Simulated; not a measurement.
# Hf_B in BP (F-43m), charge +1

One charge state (+1) of a substitutional impurity in BP (F-43m), run in a cell of 54 host atoms with 1 B taken out and 1 Hf put in.

Program: an electronic-structure code. Level of theory: plane-wave PAW DFT, r2SCAN; relaxation and single points of a defect supercell at fixed charge in a uniform background. Results are calculated unless marked as measured.

**1. Starting point**

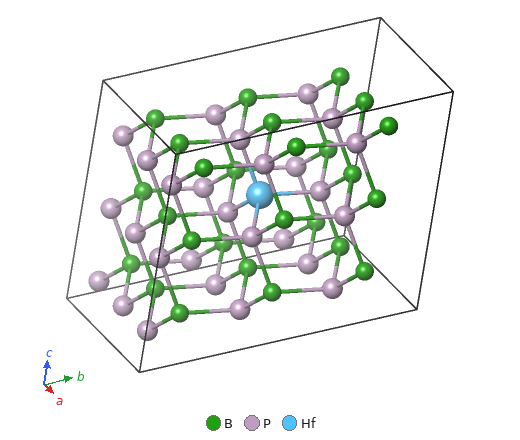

Start, viewed slightly off an axis; boron green, phosphorus pink, hafnium blue.

The cell holds 54 atoms: 26 B, 27 P and 1 Hf. Cell: a = 9.623 Å, b = 9.623 Å, c = 9.623 Å, α = 60.0°, β = 60.0°, γ = 60.0°. It derives from BP (space group F-43m). Nearest the centre at fractional (0.667, 0.333, 0.667): Hf47 at 0.00 Å, P22 at 1.96 Å, P40 at 1.96 Å, P24 at 1.96 Å, P28 at 1.96 Å, B41 at 3.21 Å, B35 at 3.21 Å, B29 at 3.21 Å. The cell carries charge +1.

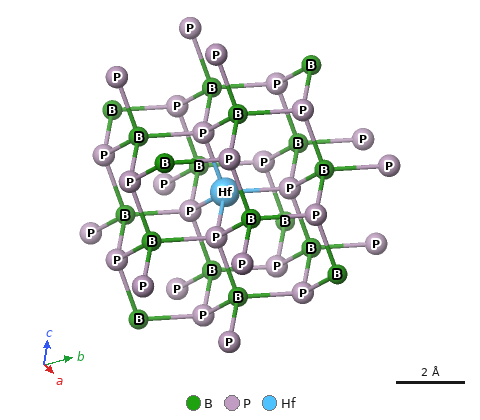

The atoms within 5 Å of the centre.

Structure file:

```xyz
54
Lattice="0.0000 6.8046 6.8046 6.8046 0.0000 6.8046 6.8046 6.8046 0.0000" Properties=species:S:1:pos:R:3 pbc="T T T"
B     0.0000    0.0000    0.0000
P     3.4023    3.4023    3.4023
B     2.2682    2.2682    0.0000
P     5.6705    5.6705    3.4023
B     4.5364    4.5364    0.0000
P     7.9386    7.9386    3.4023
B     2.2682    0.0000    2.2682
P     5.6705    3.4023    5.6705
B     4.5364    2.2682    2.2682
P     7.9386    5.6705    5.6705
B     6.8046    4.5364    2.2682
P    10.2068    7.9386    5.6705
B     4.5364    0.0000    4.5364
P     7.9386    3.4023    7.9386
B     6.8046    2.2682    4.5364
P    10.2068    5.6705    7.9386
B     9.0727    4.5364    4.5364
P    12.4750    7.9386    7.9386
B     0.0000    2.2682    2.2682
P     3.4023    5.6705    5.6705
B     2.2682    4.5364    2.2682
P     5.6705    7.9386    5.6705
B     4.5364    6.8046    2.2682
P     7.9386   10.2068    5.6705
B     2.2682    2.2682    4.5364
P     5.6705    5.6705    7.9386
B     4.5364    4.5364    4.5364
P     7.9386    7.9386    7.9386
B     6.8046    6.8046    4.5364
P    10.2068   10.2068    7.9386
B     4.5364    2.2682    6.8046
P     7.9386    5.6705   10.2068
B     6.8046    4.5364    6.8046
P    10.2068    7.9386   10.2068
B     9.0727    6.8046    6.8046
P    12.4750   10.2068   10.2068
B     0.0000    4.5364    4.5364
P     3.4023    7.9386    7.9386
B     2.2682    6.8046    4.5364
P     5.6705   10.2068    7.9386
B     4.5364    9.0727    4.5364
P     7.9386   12.4750    7.9386
B     2.2682    4.5364    6.8046
P     5.6705    7.9386   10.2068
B     4.5364    6.8046    6.8046
P     7.9386   10.2068   10.2068
Hf    6.8046    9.0727    6.8046
P    10.2068   12.4750   10.2068
B     4.5364    4.5364    9.0727
P     7.9386    7.9386   12.4750
B     6.8046    6.8046    9.0727
P    10.2068   10.2068   12.4750
B     9.0727    9.0727    9.0727
P    12.4750   12.4750   12.4750
```

The host's dielectric constants go in as inputs: 9.31 for the electrons alone, 9.42 with the ions, computed on the host (DFPT, PBEsol, on the r2SCAN cell), and a cell off the functional's own equilibrium shifts the ionic part.

The cell's shortest repeat is 9.6 Å.

**2. Relaxing the atoms, r2SCAN**

Random displacements of about 0.05 Å break the site symmetry at the start, so that the relaxation can reach a distorted minimum if there is one. Forces are taken on a 2×2×2 shifted mesh. The cell holds 1 electron fewer than the neutral one, with a uniform background that keeps it neutral on the whole.

qp1.relax/input.yaml

```yaml
crystal:
  lattice:
    - [0.0, 2.26818541, 2.26818541]
    - [2.26818541, 0.0, 2.26818541]
    - [2.26818541, 2.26818541, 0.0]
  atoms:
    - { symbol: B, position: [0.0, 0.0, 0.0] }
    - { symbol: P, position: [0.75, 0.75, 0.75] }
  supercell: [3, 3, 3]
  defects: [{ substitution: { at: 46, symbol: Hf } }]
total_charge: 1
basis:
  ecutwfc: 500
  xc_grid: 2
hamiltonian:
  xc: r2scan
  pseudopotentials: { kind: paw, paw: { folder: soft_1 } }
kpoints:
  mp_grid: { grid: [2, 2, 2], shift: [0.5, 0.5, 0.5] }
scf:
  occupations: { method: fixed }
  max_iter: 60
output:
  forces: true
  charged_corrections: { epsilon: 9.31, static_epsilon: 9.42 }
relax:
  f_tol: 0.02
  max_steps: 80
  random_displacement: { amplitude: 0.05, seed: 833 }
checkpoint:
  write: "../qp1.relax.run"
  compress: false
  write_wavefunctions: true
  write_every: 100000
```

The run is started by

```bash
$ dft run input.yaml --threads 4 --pin off --max-ram 7536MiB --backend cpu --events-out ev --progress --plain --runs-dir out
```

Numbers of over 12 decimals in the logs are rounded to 6 here.

Output:

```text
[... repeated set-up lines and file paths are left out, and long positions are rounded to six places ...]
Engine: dft, aarch64-unknown-linux-gnu
Pseudopotentials: kind: paw
Pseudopotential: B, paw, valence charge 3, recommended cutoff 500 eV (meta_gga), soft_1/B.paw
Pseudopotential: P, paw, valence charge 5, recommended cutoff 500 eV (meta_gga), soft_1/P.paw
Pseudopotential: Hf, paw, valence charge 26, recommended cutoff 500 eV (meta_gga), soft_1/Hf.paw
Functional definition: r2SCAN
  parameter k0 = 0.174
  parameter k1 = 0.065
  parameter a1 = 4.9479
  exchange = r2scan_x(k0 = k0, k1 = k1, a1 = a1)
  correlation = r2scan_c
Crystal: 54 atoms, lattice volume = 630.129 Å³
Basis set: ecut = 500 eV, 16049 PW (Γ), exchange–correlation on 144×144×144 points (8 copies of the dense FFT grid, shifted against one another)
Bands: 173, of which v1, the nominal top of the filled ones, is band 119 counted from 1 (118 counted from 0)
Symmetry: 1 space group operations
k-points: 4 of 8 (time reversal used)
Non-local potential: B, projectors of the file, l = 0: 2, l = 1: 2, l = 2: 1
Non-local potential: P, projectors of the file, l = 0: 2, l = 1: 2, l = 2: 1
Non-local potential: Hf, projectors of the file, l = 0: 3, l = 1: 2, l = 2: 2, l = 3: 3
PAW form: soft (Blöchl's): semilocal exchange-correlation on the pseudo side does not see the compensation charge
PAW frozen core: B, regenerated for the run's functional (the file was generated under x = pbe(κ = 0.804, μ = 0.219515), c = pbe(β = 0.066725))
PAW frozen core: P, regenerated for the run's functional (the file was generated under x = pbe(κ = 0.804, μ = 0.219515), c = pbe(β = 0.066725))
PAW frozen core: Hf, regenerated for the run's functional (the file was generated under x = pbe(κ = 0.804, μ = 0.219515), c = pbe(β = 0.066725))
PAW one-centre angular grid: B, 302 points (default); XC on 223 of its mesh's 2233 points in the sphere
PAW one-centre angular grid: P, 302 points (default); XC on 160 Gauss nodes
PAW one-centre angular grid: Hf, 974 points (default); XC on 224 Gauss nodes
Initial density: superposition of atomic densities (chi_scale 0.1, normalization cell, long waves kept (reshape's long-wave potential 0.21 eV rms))
Initial wavefunctions: pseudopotential atomic-orbital guess
Functional: x = r2scan, c = r2scan; τ floored in thin density (d = 2e-4 eV/Å³)
SCF iter   1: F=—  HF=-40362.594350 eV  |F-HF|=—  |Δ(HF+E_count)|=         —  Δρ=1.14e-1  dr2=2.45e2  dr2_τ=1.36e1  ethr=3.10e-3  ⟨swp⟩=5.0  Hψ=2718  notcnv=0  defer=208
preconditioner: auto → Resta (q_TF=auto, 2.320 Å⁻¹)  ε∞=4.6  [insulator: Δε(μ)=0.012 eV  Ē_g=11.454 eV  n_scr=136 (ndim 8)  ℏωp=21.7 eV  f_vac=0.000  ε∞_Penn≈4.6]
SCF iter   2: F=—  HF=-40325.814571 eV  |F-HF|=—  |Δ(HF+E_count)|=    3.68e1  Δρ=5.27e-2  dr2=2.34e1  dr2_τ=7.91e0  ethr=3.10e-3  ⟨swp⟩=5.8  Hψ=1567  notcnv=0  defer=208
SCF iter   3: F=—  HF=-40322.349133 eV  |F-HF|=—  |Δ(HF+E_count)|=    3.47e0  Δρ=3.14e-2  dr2=5.73e0  dr2_τ=1.58e-1  ethr=3.10e-3  ⟨swp⟩=3.0  Hψ=1666  notcnv=0  defer=208
SCF iter   4: F=—  HF=-40321.482163 eV  |F-HF|=—  |Δ(HF+E_count)|=   8.67e-1  Δρ=1.54e-2  dr2=1.41e0  dr2_τ=4.79e-2  ethr=2.41e-3  ⟨swp⟩=2.0  Hψ=1208  notcnv=0  defer=208
SCF iter   5: F=—  HF=-40321.383879 eV  |F-HF|=—  |Δ(HF+E_count)|=   9.83e-2  Δρ=3.78e-3  dr2=1.02e-1  dr2_τ=4.08e-3  ethr=5.93e-4  ⟨swp⟩=2.0  Hψ=856  notcnv=0  defer=208
SCF iter   6: F=—  HF=-40321.391721 eV  |F-HF|=—  |Δ(HF+E_count)|=   7.84e-3  Δρ=8.31e-4  dr2=4.28e-3  dr2_τ=1.92e-4  ethr=4.29e-5  ⟨swp⟩=3.0  Hψ=980  notcnv=0  defer=208
SCF iter   7: F=—  HF=-40321.392995 eV  |F-HF|=—  |Δ(HF+E_count)|=   1.27e-3  Δρ=2.23e-4  dr2=3.05e-4  dr2_τ=1.78e-5  ethr=1.80e-6  ⟨swp⟩=2.0  Hψ=1176  notcnv=0  defer=208
SCF iter   8: F=—  HF=-40321.393092 eV  |F-HF|=—  |Δ(HF+E_count)|=   9.70e-5  Δρ=4.08e-5  dr2=1.62e-5  dr2_τ=2.02e-6  ethr=1.28e-7  ⟨swp⟩=2.0  Hψ=848  notcnv=0  defer=208
SCF iter   9: F=-40321.393091 eV  HF=-40321.393091 eV  |F-HF|=7.62e-7  |Δ(HF+E_count)|=   6.24e-7  Δρ=9.61e-6  dr2=8.48e-7  dr2_τ=4.20e-8  ethr=4.20e-9  ⟨swp⟩=5.0  Hψ=2233  notcnv=0
SCF 1 converged in 9 iterations: F = -40321.393091 eV  dr2 = 8.48e-7
  greatest PAW one-centre occupation: 0.997 electrons in one spin orbital (limit 2), on the Hf atom at site 46 (counted from 0), in its partial waves of l = 0
relax step   1: F+E_penalty+E_count = -40321.39309069 eV  Δ(F+E_penalty+E_count) = +0.000e0 eV  max|allowed force component| = 1.006e1 eV/Å  Δτ_max = 0.0000 Å  (9 SCF iters, dr2 threshold 1.00e-5 eV, accepted)
[... the SCF cycles and remarks between the steps are left out from here to the last step ...]
relax step   2: F+E_penalty+E_count = -40329.65413576 eV  Δ(F+E_penalty+E_count) = -8.261e0 eV  max|allowed force component| = 4.285e0 eV/Å  Δτ_max = 0.1912 Å  (6 SCF iters, dr2 threshold 1.00e-4 eV, accepted)
relax step   3: F+E_penalty+E_count = -40332.68295333 eV  Δ(F+E_penalty+E_count) = -3.029e0 eV  max|allowed force component| = 7.407e-1 eV/Å  Δτ_max = 0.1631 Å  (7 SCF iters, dr2 threshold 1.00e-4 eV, accepted)
relax step   4: F+E_penalty+E_count = -40332.79747443 eV  Δ(F+E_penalty+E_count) = -1.145e-1 eV  max|allowed force component| = 1.125e-1 eV/Å  Δτ_max = 0.0727 Å  (6 SCF iters, dr2 threshold 3.43e-5 eV, accepted)
relax step   5: F+E_penalty+E_count = -40332.79986484 eV  Δ(F+E_penalty+E_count) = -2.390e-3 eV  max|allowed force component| = 5.029e-2 eV/Å  Δτ_max = 0.0084 Å  (6 SCF iters, dr2 threshold 7.91e-7 eV, accepted)
relax step   6: F+E_penalty+E_count = -40332.80113239 eV  Δ(F+E_penalty+E_count) = -1.268e-3 eV  max|allowed force component| = 3.217e-2 eV/Å  Δτ_max = 0.0154 Å  (7 SCF iters, accepted)
relax step   7: F+E_penalty+E_count = -40332.80231053 eV  Δ(F+E_penalty+E_count) = -1.178e-3 eV  max|allowed force component| = 2.318e-2 eV/Å  Δτ_max = 0.0307 Å  (7 SCF iters, accepted)
SCF iter   1: F=—  HF=-40332.801026 eV  |F-HF|=—  |Δ(HF+E_count)|=         —  Δρ=7.19e-4  dr2=2.42e-3  dr2_τ=5.94e-3  ethr=1.16e-5  ⟨swp⟩=6.0  Hψ=1533  notcnv=0  defer=208
SCF iter   2: F=—  HF=-40332.802668 eV  |F-HF|=—  |Δ(HF+E_count)|=   1.64e-3  Δρ=2.69e-4  dr2=2.36e-4  dr2_τ=1.66e-5  ethr=1.02e-6  ⟨swp⟩=2.0  Hψ=1208  notcnv=0  defer=208
SCF iter   3: F=—  HF=-40332.802680 eV  |F-HF|=—  |Δ(HF+E_count)|=   1.17e-5  Δρ=9.07e-5  dr2=1.85e-5  dr2_τ=1.09e-6  ethr=9.93e-8  ⟨swp⟩=2.0  Hψ=980  notcnv=0  defer=208
SCF iter   4: F=—  HF=-40332.802470 eV  |F-HF|=—  |Δ(HF+E_count)|=   2.10e-4  Δρ=3.41e-5  dr2=1.23e-5  dr2_τ=1.53e-6  ethr=7.75e-9  ⟨swp⟩=3.0  Hψ=990  notcnv=0  defer=207
SCF iter   5: F=—  HF=-40332.802464 eV  |F-HF|=—  |Δ(HF+E_count)|=   6.33e-6  Δρ=6.81e-6  dr2=1.92e-7  dr2_τ=4.45e-8  ethr=5.16e-9  ⟨swp⟩=3.0  Hψ=979  notcnv=0  defer=207
SCF iter   6: F=-40332.802464 eV  HF=-40332.802464 eV  |F-HF|=4.22e-8  |Δ(HF+E_count)|=   4.23e-8  Δρ=4.08e-6  dr2=5.50e-8  dr2_τ=4.77e-9  ethr=4.20e-11  ⟨swp⟩=6.0  Hψ=2321  notcnv=0
SCF 8 converged in 6 iterations: F = -40332.802464 eV  dr2 = 5.50e-8
relax step   8: F+E_penalty+E_count = -40332.80246362 eV  Δ(F+E_penalty+E_count) = -1.531e-4 eV  max|allowed force component| = 9.340e-3 eV/Å  Δτ_max = 0.0084 Å  (6 SCF iters, accepted)
NSCF: frozen V_eff on 4 k-points
the band table was solved once a step of the walk had ended and its energy, with any forces and stress, was formed, with the checks that follow a solve (3922 applications of the Hamiltonian). They found nothing against the state; [...]
iter 1 solved again at ethr=2.31e-11 eV; its pass at ethr=3.10e-3 eV (dr2=5.50e-8 eV) is discarded
SCF iter   1: F=—  HF=-40332.802464 eV  |F-HF|=—  |Δ(HF+E_count)|=         —  Δρ=4.08e-6  dr2=5.50e-8  dr2_τ=4.77e-9  ethr=2.31e-11  ⟨swp⟩=1.0  Hψ=1920  notcnv=0
SCF iter   2: F=-40332.802464 eV  HF=-40332.802464 eV  |F-HF|=1.62e-8  |Δ(HF+E_count)|=   3.57e-8  Δρ=2.71e-6  dr2=2.22e-8  dr2_τ=1.54e-9  ethr=2.31e-11  ⟨swp⟩=5.0  Hψ=2039  notcnv=0
SCF 9 converged in 2 iterations: F = -40332.802464 eV  dr2 = 2.22e-8
NSCF: frozen V_eff on 4 k-points
the band table was solved once a step of the walk had ended and its energy, with any forces and stress, was formed, with the checks that follow a solve (2549 applications of the Hamiltonian). They found nothing against the state; [...]
SCF converged after 2 iterations
Free energy (F): -40332.802464 eV
Harris-Foulkes:  -40332.802464 eV  (|F-HF|=1.62e-8)
Internal energy: -40332.802464 eV  (E = F + TS)
E sigma→0 (E₀):  -40332.802464 eV
Fermi energy:    9.551407 eV
--- Per-component energies (eV) ---
  E_band       = 385.790484
  E_kinetic    = 3642.548495
  E_local      = -11474.314941  (includes V_loc(G=0)·N_el)
  E_nonlocal   = 1099.058795
  E_hartree    = 5250.226300
  E_xc         = -2963.675649
  E_vxc        = -3186.219250  (∫ρ·V_xc dr)
  E_paw        = -25075.199199  (= ΣΔE_a)
  E_vpaw       = -341.450002  (= ΣTr[D̂ρ^β])
  E_aug_tail   = 0.000095  (compensation charges beyond the density's cutoff)
  E_vtau       = 145.714046  (kinetic-family band-sum trace: ∫τ·v_τ [+ j·A + Jᵃ·Aᵃ] dr)
  E_ewald      = -10808.835676
  E_core_change = -2.610684  (= ΣΔE_core)
  E_smearing   = -0.000000  (= −TS)
  E_closure    = 0.000000  (closes the sum)
  E_deformation_potential = 16.936613  (in the stress; not in F)
  Σ components = -40332.802464   (vs F -40332.802464, Δ=0.00e0)
--- Forces (eV/Å), atoms counted from 1 ---
  atom   1  B      0.00148914    -0.00677285     0.00099615
  atom   2  P     -0.00246392    -0.00307663     0.00379023
  [... 19 atoms left out ...]
  atom  22  P     -0.00534088    -0.00461620    -0.00194519
  [... 1 atom left out ...]
  atom  24  P      0.00150861     0.00529291    -0.00324061
  atom  25  B     -0.00247159    -0.00196516     0.00136077
  [... 2 atoms left out ...]
  atom  28  P      0.00091633    -0.00516538     0.00559714
  atom  29  B      0.00046290    -0.00118988    -0.00178787
  [... 5 atoms left out ...]
  atom  35  B     -0.00172050     0.00151818    -0.00159352
  [... 4 atoms left out ...]
  atom  40  P     -0.00794253     0.00203930     0.00411163
  atom  41  B      0.00140638     0.00003664     0.00103923
  [... 3 atoms left out ...]
  atom  45  B      0.00161701     0.00220566     0.00040253
  [... 1 atom left out ...]
  atom  47  Hf     0.00934664     0.00131759    -0.00338934
  [... 7 atoms left out ...]
  max |Σ_I F_I| component: 1.79e-3 eV/Å
--- Charged-cell corrections in eV (Makov–Payne, q = +1.000 e, ε = 9.420) ---
  F (periodic)     = -40332.802464  (uncorrected; the corrections below are reported, never added to it)
  E_corr1          = +0.257494  (monopole, q²α_M/2εL)
  F Makov-Payne    = -40332.544969  (F + E_corr1; no measured alignment; for a localised charge, not one spread in a band: unchecked)
  no potential alignment in this run, which stands beside a crystal: run the host's input off dft write-host-input, and read the two finished runs by dft place-levels (neither reads a slab, a wire or a sheet, whose cell leaves a vacuum)
--- Band table (eV) ---
  k-point 0: bands = ["-53.3764", "-21.6150", "-21.6127", "-21.5884", [... 165 left out ...] "16.1238", "16.3434", "16.3437", "16.7772"]
  k-point 1: bands = ["-53.3764", "-21.6150", "-21.6127", "-21.5884", [... 165 left out ...] "16.0769", "16.1341", "16.2170", "16.2271"]
  [... further k-points left out ...]
--- Relaxed structure (8 steps of the walk, 8 accepted, 0 SCFs on fresh bases) ---
  F+E_penalty+E_count = -40332.80246362 eV   max|allowed force component| = 9.340e-3 eV/Å
  atoms:
    - { symbol: B, position: [0.000565, -0.000774, 0.000871] }
    - { symbol: P, position: [0.249314, 0.250407, 0.249532] }
    [... 19 atoms left out ...]
    - { symbol: P, position: [0.564307, 0.230280, 0.564756] }
    [... 1 atom left out ...]
    - { symbol: P, position: [0.569396, 0.235457, 0.961163] }
    - { symbol: B, position: [0.327264, 0.334191, 0.004422] }
    [... 2 atoms left out ...]
    - { symbol: P, position: [0.569192, 0.627298, 0.569730] }
    - { symbol: B, position: [0.325476, 0.334381, 0.668777] }
    [... 5 atoms left out ...]
    - { symbol: B, position: [0.327168, 0.670087, 0.668597] }
    [... 4 atoms left out ...]
    - { symbol: P, position: [0.961945, 0.235018, 0.569487] }
    - { symbol: B, position: [0.668424, -0.008625, 0.668748] }
    [... 3 atoms left out ...]
    - { symbol: B, position: [0.668393, 0.334337, 0.325790] }
    [... 1 atom left out ...]
    - { symbol: Hf, position: [0.663833, 0.328992, 0.662697] }
    [... 7 atoms left out ...]
```

The job ended after 6.6 min (4 threads of Arm Neoverse N1, shared host; peak memory 3.2 GiB).

Step by step:

| step | energy less that of the first step (eV) | largest force component (eV/Å) |
| --- | --- | --- |
| 1 | 0.0000 | 10.0648 |
| 2 | -8.2610 | 4.2850 |
| 3 | -11.2899 | 0.7407 |
| 4 | -11.4044 | 0.1125 |
| 5 | -11.4068 | 0.0503 |
| 6 | -11.4080 | 0.0322 |
| 7 | -11.4092 | 0.0232 |
| 8 | -11.4094 | 0.0093 |

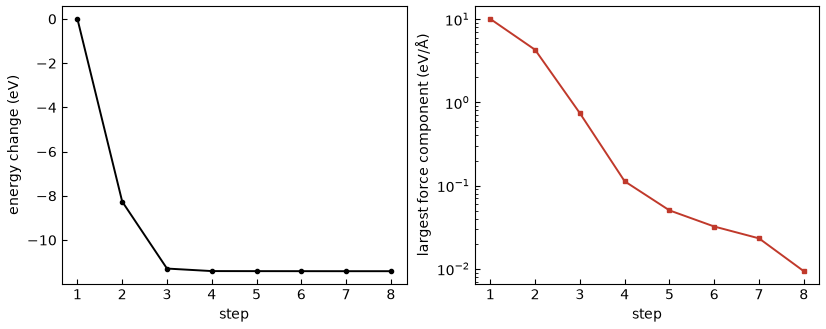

Energy and largest force along the relaxation.

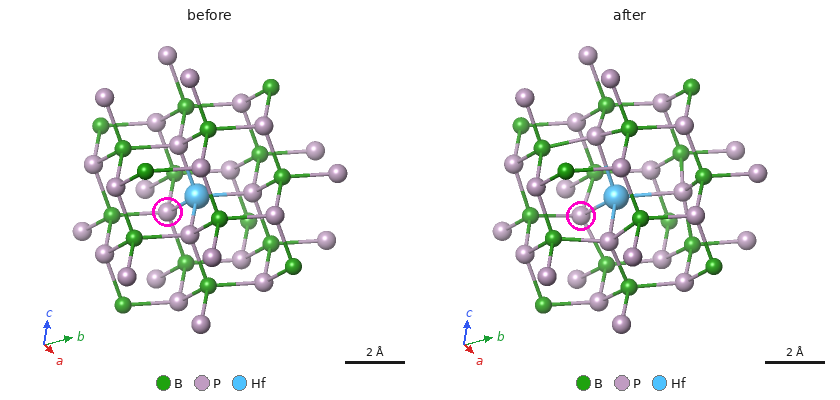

Before and after: the atoms that start within 5 Å of the centre. P22, which moves most, is ringed if it is among them.

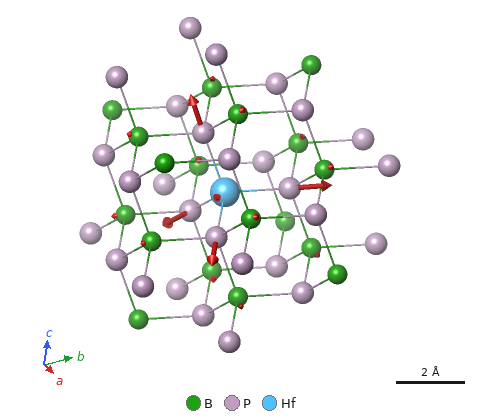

Displacements in the relaxation from the typed sites near the centre, exaggerated, the mean shift taken out; the longest in the cell stands for 0.45 Å.

The atoms that moved most (Å, from the sites as typed, ahead of the random displacement, the mean shift of all atoms taken out):

| atom | dx | dy | dz | length |
| --- | --- | --- | --- | --- |
| P22 | -0.259 | -0.259 | -0.260 | 0.449 |
| P40 | -0.194 | 0.211 | 0.210 | 0.355 |
| P28 | 0.209 | -0.192 | 0.207 | 0.351 |
| P24 | 0.206 | 0.205 | -0.190 | 0.347 |
| Hf47 | -0.055 | -0.049 | -0.045 | 0.086 |
| B41 | -0.043 | 0.023 | -0.043 | 0.065 |
| B29 | 0.023 | -0.042 | -0.042 | 0.064 |
| B45 | -0.043 | -0.043 | 0.022 | 0.064 |

The largest force component ends at 0.0093 eV/Å, within the tolerance of 0.02 eV/Å. The energy fell by 11.41 eV, counted from the randomly displaced start.

Neighbours of Hf47 at the end:

| atom | distance (Å) |
| --- | --- |
| P22 | 2.327 |
| P40 | 2.344 |
| P28 | 2.346 |
| P24 | 2.347 |
| B45 | 3.195 |
| B41 | 3.199 |
| B29 | 3.202 |
| B9 | 3.252 |
| B51 | 3.254 |
| B5 | 3.255 |
| B37 | 3.260 |
| B35 | 3.262 |
| B25 | 3.265 |

(Continued in part 2 of 2.)

[Logs are printed without paths, hosts, clocks, repeated set-up lines and the standing remarks that a program may print on its own settings, such as how far it seeks lower states.]

[Hosts, paths, dates, database ids (printed as entryN), source tags and the programs' standing remarks are cut or masked in the printed files.]

[A defect's name tells the site on which it was built; relaxed atoms can leave that site.]

[For some hosts the program warned that the k-mesh of the response run may be too coarse for force constants and the static dielectric constant; such warnings are not shown here.]
